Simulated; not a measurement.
# Structure of AlAu

AlAu (space group Cmmm, No. 65), a = 6.531 Å, b = 6.562 Å and c = 2.984 Å. This is the relaxed structure, by PBEsol.

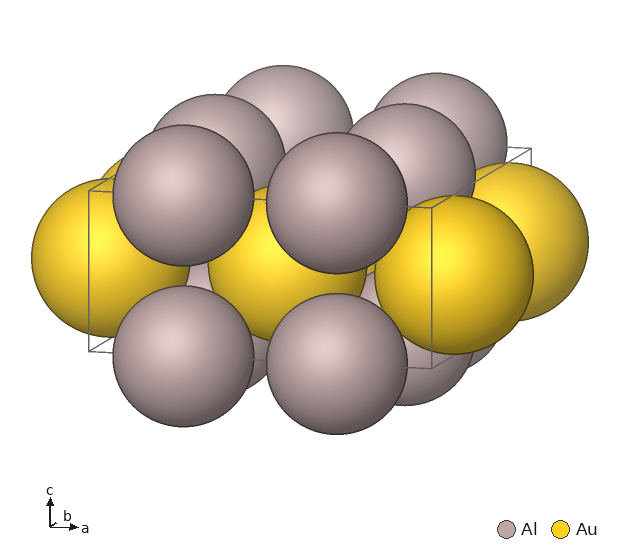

Balls are drawn so that nearest neighbours touch.

Around each Al lie eight Au, at the corners of a distorted cube, 2.76–2.77 Å away. Each Au has eight Al and three Au neighbours, eight at 2.76–2.77 Å and three at 2.94–2.98 Å.

The conventional cell holds 4 formula units in 127.9 Å³, which makes a density of 11.63 g/cm³. The run says nothing on whether this crystal structure is the stable one.

Cost of the run (cell relaxation, PBEsol, AlAu, 4 atoms, k-mesh 10×10×14, cutoff 420 eV): 15 s of wall time on 4 threads of Intel Xeon 6975P-C (Granite Rapids), shared host.
